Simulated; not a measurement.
# Vibrational modes of ZnS

Wurtzite-2H (ZnS), hexagonal, space group P6₃mc (No. 186); a = 3.807 Å and c = 6.247 Å. Drawn is one of the zone-centre modes. The arrows give direction and relative size of each atom's displacement. Modes computed with r²SCAN by linear response, at the computed lattice constants.

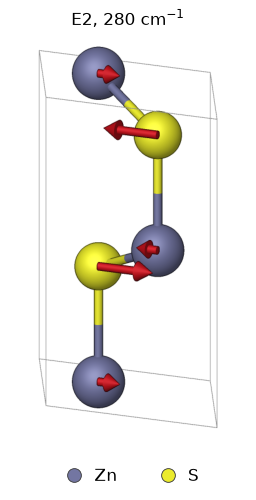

The E2 mode at 280 cm⁻¹ is twofold, so the motion can also point elsewhere; in it S has 75 % of the kinetic energy. It absorbs no infrared light.

Cost of the run (DFPT phonons, r2SCAN, ZnS, 4 atoms, k-mesh 9×9×4, cutoff 500 eV): 2.9 min of wall time on 4 threads of Arm Neoverse V2, shared host.
